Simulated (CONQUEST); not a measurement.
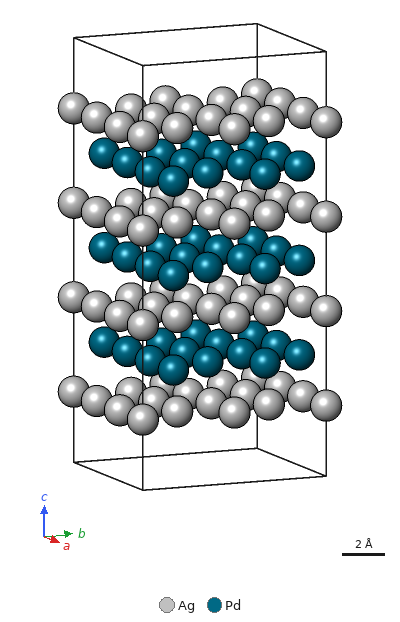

Fig. 1: The structure (spheres-only view of the 3 × 2 repeat of the cell, with the vacuum cut short, seen slightly off an axis). An atom can appear more than once, as a periodic image.

**Density-of-states run, with input and output: Ag₄Pd₃ (part 1 of 2)**

Ag₄Pd₃ (slab, 14 atoms in the cell), computed with Kohn-Sham DFT of a periodic cell, revPBE, PseudoDojo NC PBE, no spin polarisation (CONQUEST 1.3).

The structure derives from a Materials Project entry. It belongs to a series of runs on one base structure; here: the (0 0 1) slab of AgPd, cut from the database cell, not relaxed.

Input file
```
IO.Title Ag4Pd3
IO.Coordinates coords.dat
IO.FractionalAtomicCoords F
IO.Iprint 2
IO.Iprint_init 1
General.NumberOfSpecies 2
General.PseudopotentialType hamann
General.DistanceUnits A
General.FunctionalType 102
General.DifferentFunctional T
AtomMove.TypeOfRun static
AtomMove.FullStress T
Grid.GridCutoff 100
DM.SolutionMethod diagon
Diag.MPMesh T
Diag.GammaCentred T
Diag.MPMeshX 7
Diag.MPMeshY 4
Diag.MPMeshZ 1
Diag.kT 0.00367493
minE.SCTolerance 1e-6
SC.MaxIters 100
IO.AtomChargeOutput T
SC.KerkerPreCondition T
SC.KerkerFactor 0.3
SC.LinearMixingFactor 0.3
IO.writeDOS T
IO.write_proj_DOS T
%block ChemicalSpeciesLabel
1 107.870 Ag
2 106.420 Pd
%endblock
```

Machine: 1 thread of AMD EPYC (Zen 3), 24 GiB of memory available, shared host.

Launch command:
```bash
Conquest, then PostProcessCQ with the Process lines added to Conquest_input
```

What the program printed
```
Simulation cell dimensions:     2.8141 A  x     4.8741 A  x    29.0370 A

      Atomic coordinates (A )
         Atom         X         Y         Z  Species
            1    0.0000    0.0000   40.6990        1
            2    2.6589    4.6054   40.6990        1
            3    0.0000    3.0703   36.2780        2
            4    2.6589    7.6756   36.2780        2
            5    0.0000    0.0000   31.8570        1
            6    2.6589    4.6054   31.8570        1
            7    0.0000    3.0703   27.4360        2
            8    2.6589    7.6756   27.4360        2
            9    0.0000    0.0000   23.0150        1
           10    2.6589    4.6054   23.0150        1
           11    0.0000    3.0703   18.5940        2
           12    2.6589    7.6756   18.5940        2
           13    0.0000    0.0000   14.1729        1
           14    2.6589    4.6054   14.1729        1

         Monkhorst-Pack mesh:   7 x   4 x   1 gamma-centred
        This calculation includes non-local pseudopotentials,
         with a maximum core radius of      7.49289703

    Job title: Ag4Pd3
    Job to be run: static calculation

    Ground state search:
      Support functions represented with PAO basis
      1:1 PAO to SF mapping
      Non-spin-polarised electrons
      Solving for the K matrix using diagonalisation
      Using Fermi-Dirac smearing

    Integration grid size:     24 x   48 x  256

    Integration grid spacing:  0.117 A  x 0.102 A  x 0.113 A

    Number of species:  2
    --------------------------------------------------------
    |   #  mass (au)  Charge (e)  SF Rad (A )  NSF  Label  |
    --------------------------------------------------------
    |   1    107.870      19.000        4.104   13  Ag     |
    |   2    106.420      18.000        4.104   13  Pd     |
    --------------------------------------------------------
          SCF tolerance:                 0.00000100
          SCF iterations:               100

    The functional used will be GGA revPBE98

           radial cut-off to be used is taken to be max PAO cut-off radius for this species:    7.333474

           greatest ang. mom. for making density from PAOs:  2

           radial cut-off to be used is taken to be max PAO cut-off radius for this species:    7.492897

           greatest ang. mom. for making density from PAOs:  2
    Minimum blocs/proc is     4608. Maximum blocs/proc is     4608
    set_atom_dens: In set_atomic_density, electrons :     260.000000000000
 matrix_size & matrix_size_padH =          182         182

    Screened ion int: energy:   -1690.223437661172 Ha

    new_SC_potl: Starting.  Tolerance:  0.10000E-05

    PulayMixSC: Starting Pulay mixing, A_up =  0.300 A_dn =  0.300
    PulayMixSC: Spin non-polarised calculation.
    PulayMixSC: with Kerker preconditioning, q0 =  0.300
          Harris-Foulkes Energy            :     -2053.390842876134229 Ha
          GroundState Energy (E-(1/2)TS)   :     -2053.393209004407709 Ha
          Free Energy (E-TS)               :     -2053.395575132680733 Ha
          DFT Total Energy                 :     -2052.825408654900002 Ha
          Total number of electrons        :       259.999999999998352
    PulayMixSC: Pulay iteration     1 residual:              0.78967E-03
          Harris-Foulkes Energy            :     -2053.348559614152691 Ha
          GroundState Energy (E-(1/2)TS)   :     -2053.351368324918894 Ha
          Free Energy (E-TS)               :     -2053.354177035685098 Ha
          DFT Total Energy                 :     -2052.998495602399544 Ha
          Total number of electrons        :       260.000039319513689
    PulayMixSC: Pulay iteration     2 residual:              0.57659E-03
          Harris-Foulkes Energy            :     -2053.296965980641289 Ha
          GroundState Energy (E-(1/2)TS)   :     -2053.300663325912865 Ha
          Free Energy (E-TS)               :     -2053.304360671183986 Ha
          DFT Total Energy                 :     -2053.190060702873780 Ha
          Total number of electrons        :       260.000121205805101
    PulayMixSC: Pulay iteration     3 residual:              0.28305E-03
          Harris-Foulkes Energy            :     -2053.280875290962740 Ha
          GroundState Energy (E-(1/2)TS)   :     -2053.284710786524556 Ha
          Free Energy (E-TS)               :     -2053.288546282086372 Ha
          DFT Total Energy                 :     -2053.244285984329053 Ha
          Total number of electrons        :       260.000177658621624
    PulayMixSC: Pulay iteration     4 residual:              0.14124E-03
          Harris-Foulkes Energy            :     -2053.280902653184967 Ha
          GroundState Energy (E-(1/2)TS)   :     -2053.284637277429283 Ha
          Free Energy (E-TS)               :     -2053.288371901673599 Ha
          DFT Total Energy                 :     -2053.236024863324928 Ha
          Total number of electrons        :       260.000152853452562
    PulayMixSC: Pulay iteration     5 residual:              0.91459E-04
          Harris-Foulkes Energy            :     -2053.278235947055691 Ha
          GroundState Energy (E-(1/2)TS)   :     -2053.282153257086520 Ha
          Free Energy (E-TS)               :     -2053.286070567117349 Ha
          DFT Total Energy                 :     -2053.256415059844585 Ha
          Total number of electrons        :       260.000144428452074
    PulayMixSC: Pulay iteration     6 residual:              0.50356E-04
          Harris-Foulkes Energy            :     -2053.276911718088286 Ha
          GroundState Energy (E-(1/2)TS)   :     -2053.281015942541671 Ha
          Free Energy (E-TS)               :     -2053.285120166995057 Ha
          DFT Total Energy                 :     -2053.269473763219139 Ha
          Total number of electrons        :       260.000146838064040
    PulayMixSC: Pulay iteration     7 residual:              0.33602E-04
          Harris-Foulkes Energy            :     -2053.276595604292197 Ha
          GroundState Energy (E-(1/2)TS)   :     -2053.280721617677045 Ha
          Free Energy (E-TS)               :     -2053.284847631061893 Ha
          DFT Total Energy                 :     -2053.272405400076877 Ha
          Total number of electrons        :       260.000145868106699
    PulayMixSC: Pulay iteration     8 residual:              0.18050E-04
          Harris-Foulkes Energy            :     -2053.276388168598714 Ha
          GroundState Energy (E-(1/2)TS)   :     -2053.280555354149783 Ha
          Free Energy (E-TS)               :     -2053.284722539701306 Ha
          DFT Total Energy                 :     -2053.274285482097639 Ha
          Total number of electrons        :       260.000147749987889
    PulayMixSC: Pulay iteration     9 residual:              0.11299E-04
          Harris-Foulkes Energy            :     -2053.276332050758356 Ha
          GroundState Energy (E-(1/2)TS)   :     -2053.280513611132847 Ha
          Free Energy (E-TS)               :     -2053.284695171507792 Ha
          DFT Total Energy                 :     -2053.274783213601040 Ha
          Total number of electrons        :       260.000148245958485
    PulayMixSC: Pulay iteration    10 residual:              0.88751E-05
          Harris-Foulkes Energy            :     -2053.276275309424818 Ha
          GroundState Energy (E-(1/2)TS)   :     -2053.280471556577140 Ha
          Free Energy (E-TS)               :     -2053.284667803729462 Ha
          DFT Total Energy                 :     -2053.275405511023109 Ha
          Total number of electrons        :       260.000149085004978
    PulayMixSC: Pulay iteration    11 residual:              0.60325E-05
          Harris-Foulkes Energy            :     -2053.276266591618423 Ha
          GroundState Energy (E-(1/2)TS)   :     -2053.280464757582649 Ha
          Free Energy (E-TS)               :     -2053.284662923547330 Ha
          DFT Total Energy                 :     -2053.275500882582946 Ha
          Total number of electrons        :       260.000149285122404
    PulayMixSC: Pulay iteration    12 residual:              0.57109E-05
          Harris-Foulkes Energy            :     -2053.276246668410295 Ha
          GroundState Energy (E-(1/2)TS)   :     -2053.280445699193479 Ha
          Free Energy (E-TS)               :     -2053.284644729976662 Ha
          DFT Total Energy                 :     -2053.275737669869613 Ha
          Total number of electrons        :       260.000146691849523
    PulayMixSC: Pulay iteration    13 residual:              0.44436E-05
          Harris-Foulkes Energy            :     -2053.276238646809361 Ha
          GroundState Energy (E-(1/2)TS)   :     -2053.280435916048646 Ha
          Free Energy (E-TS)               :     -2053.284633185287475 Ha
          DFT Total Energy                 :     -2053.275796601778893 Ha
          Total number of electrons        :       260.000146335812815
    PulayMixSC: Pulay iteration    14 residual:              0.40453E-05
          Harris-Foulkes Energy            :     -2053.276202294845461 Ha
          GroundState Energy (E-(1/2)TS)   :     -2053.280401710420847 Ha
          Free Energy (E-TS)               :     -2053.284601125996232 Ha
          DFT Total Energy                 :     -2053.275928140377346 Ha
          Total number of electrons        :       260.000149707690070
    PulayMixSC: Pulay iteration    15 residual:              0.33044E-05
          Harris-Foulkes Energy            :     -2053.276175365358995 Ha
          GroundState Energy (E-(1/2)TS)   :     -2053.280377817384760 Ha
          Free Energy (E-TS)               :     -2053.284580269410526 Ha
          DFT Total Energy                 :     -2053.275994581497343 Ha
          Total number of electrons        :       260.000149733945534
    PulayMixSC: Pulay iteration    16 residual:              0.29975E-05
          Harris-Foulkes Energy            :     -2053.276149715761221 Ha
          GroundState Energy (E-(1/2)TS)   :     -2053.280354571229964 Ha
          Free Energy (E-TS)               :     -2053.284559426698706 Ha
          DFT Total Energy                 :     -2053.276033530644781 Ha
          Total number of electrons        :       260.000150025587459
    PulayMixSC: Pulay iteration    17 residual:              0.27441E-05
          Harris-Foulkes Energy            :     -2053.276119431508050 Ha
          GroundState Energy (E-(1/2)TS)   :     -2053.280325241578794 Ha
          Free Energy (E-TS)               :     -2053.284531051649537 Ha
          DFT Total Energy                 :     -2053.276056226258333 Ha
          Total number of electrons        :       260.000147995671796
    PulayMixSC: Pulay iteration    18 residual:              0.24223E-05
          Harris-Foulkes Energy            :     -2053.276108316571026 Ha
          GroundState Energy (E-(1/2)TS)   :     -2053.280315197063373 Ha
          Free Energy (E-TS)               :     -2053.284522077555266 Ha
          DFT Total Energy                 :     -2053.276056225199227 Ha
          Total number of electrons        :       260.000146918280166
    PulayMixSC: Pulay iteration    19 residual:              0.22761E-05
          Harris-Foulkes Energy            :     -2053.276100598027824 Ha
          GroundState Energy (E-(1/2)TS)   :     -2053.280308430139485 Ha
          Free Energy (E-TS)               :     -2053.284516262250690 Ha
          DFT Total Energy                 :     -2053.276048169946080 Ha
          Total number of electrons        :       260.000147070190167
    PulayMixSC: Pulay iteration    20 residual:              0.21346E-05
          Harris-Foulkes Energy            :     -2053.276098947393621 Ha
          GroundState Energy (E-(1/2)TS)   :     -2053.280305754802612 Ha
          Free Energy (E-TS)               :     -2053.284512562211148 Ha
          DFT Total Energy                 :     -2053.276033843033929 Ha
```
